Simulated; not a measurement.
# Dopants and impurities in YF₃

Foreign atoms in YF₃ (Pnma): S on an F site (S_F); H on an F site (H_F); Br on an F site (Br_F). All were run with PBEsol. Each line is the lowest formation energy of one defect, its slope the charge, its dots the transition levels. Chemical potentials are those of the pure elements.

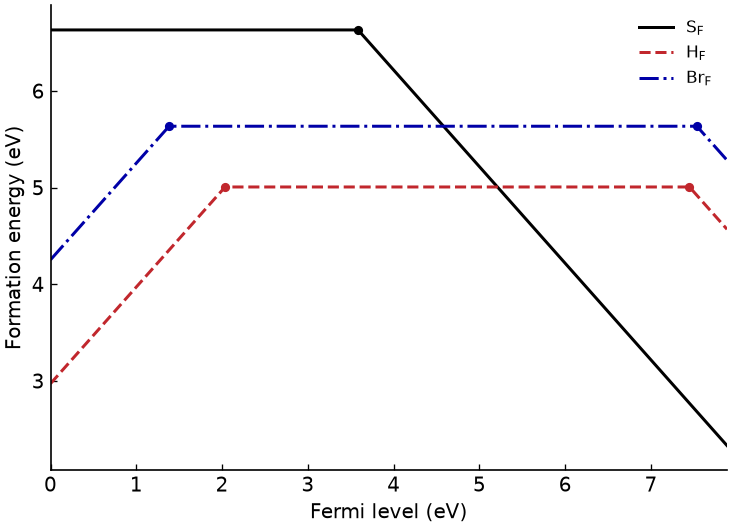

S_F is an acceptor with its level in the gap, 3.58 eV above the valence edge. H_F and Br_F can act either way, depending on the Fermi level.

| defect | charge states | transition levels above the valence edge (eV) |
| --- | --- | --- |
| S_F | 0 to −1 | 0/−1 at 3.58 |
| H_F | +1 to −1 | +1/0 at 2.04 and 0/−1 at 7.45 |
| Br_F | +1 to −1 | +1/0 at 1.38 and 0/−1 at 7.53 |

Charged states carry finite-size corrections of up to 0.44 eV. The gap of 7.89 eV is that of PBEsol, which is as a rule too small; with a hybrid functional levels can move by an eV or more too. Compounds of the foreign elements can set lower chemical potentials, which raises each defect's energy by an amount of its own and leaves its levels alone; so compare slopes and levels rather than heights.

Unless a measurement is named, the values are calculated.

Measured cost of this study's runs, whether or not they are used above, on shared hosts:

| run | level | formula | atoms | charge | k-mesh | cutoff | hardware | runs | wall time |
| --- | --- | --- | --- | --- | --- | --- | --- | --- | --- |
| relaxation of atoms | PBEsol | Y16SF47; YF3; Y16BrF47 | 32 to 64 | -1 to 0 | 1×1×1 to 1×1×2 | 420 eV | 4 threads of Arm Neoverse V2 | 6 | 5.5 to 77 s each |
| relaxation of atoms | PBEsol, spin-polarised | Y16SF47; Y16BrF47 | 64 | -1 to +1 | 1×1×1 | 420 eV | 4 threads of Arm Neoverse V2 | 3 | 2.1 to 5.2 min each |
| SCF and bands | PBEsol | YF3 | 16 | 0 | 5×4×6 | 420 eV | 4 threads of Arm Neoverse V2 | 4 | 43 to 49 s each |
| SCF, from a saved state | PBEsol | Y16SF47; Y16BrF47 | 64 | -1 to 0 | 2×2×2 | 420 eV | 4 threads of Arm Neoverse V2 | 4 | 57 to 84 s each |
| SCF, from a saved state | PBEsol, spin-polarised | Y16SF47 | 64 | 0 | 2×2×2 | 420 eV | 4 threads of Arm Neoverse V2 | 1 | 3.5 min |
| SCF and fields at the nuclei, from a saved state | PBEsol, spin-polarised | Y16SF47; Y16BrF47 | 64 | -1 to +1 | 2×2×2 | 420 eV | 4 threads of Arm Neoverse V2 | 3 | 2.5 to 2.9 min each |
| SCF | PBEsol | YF3 | 32 | 0 | 2×2×4 | 420 eV | 4 threads of Arm Neoverse V2 | 2 | 7.2 to 8 s each |
| place-levels (post-processing) | PBEsol | Y16SF47; Y16BrF47 | 64 | 0 | – | – | 4 threads of Arm Neoverse V2 | 2 | 0.2 to 0.31 s each |
| relaxation of atoms | PBEsol, spin-polarised | Y16HF47 | 64 | -1 to +1 | 1×1×1 | 420 eV | 4 threads of Arm Neoverse V1 | 2 | 4.7 to 5.3 min each |
| relaxation of atoms | PBEsol | Y16HF47; YF3 | 32 to 64 | 0 | 1×1×1 to 1×1×2 | 420 eV | 4 threads of Arm Neoverse V1 | 2 | 6.3 to 57 s each |
| SCF and bands | PBEsol | YF3 | 16 | 0 | 5×4×6 | 420 eV | 4 threads of Arm Neoverse V1 | 2 | 52 s each |
| SCF and fields at the nuclei, from a saved state | PBEsol, spin-polarised | Y16HF47 | 64 | -1 to +1 | 2×2×2 | 420 eV | 4 threads of Arm Neoverse V1 | 2 | 2.3 to 2.8 min each |
| SCF, from a saved state | PBEsol | Y16HF47 | 64 | 0 | 2×2×2 | 420 eV | 4 threads of Arm Neoverse V1 | 3 | 64 to 84 s each |
| SCF | PBEsol | YF3 | 32 | 0 | 2×2×4 | 420 eV | 4 threads of Arm Neoverse V1 | 1 | 8.6 s |
| place-levels (post-processing) | PBEsol | Y16HF47 | 64 | 0 | – | – | 4 threads of Arm Neoverse V1 | 1 | 0.39 s |

Each time is that of one step. Some steps read the files of earlier runs, which need not all be listed here.
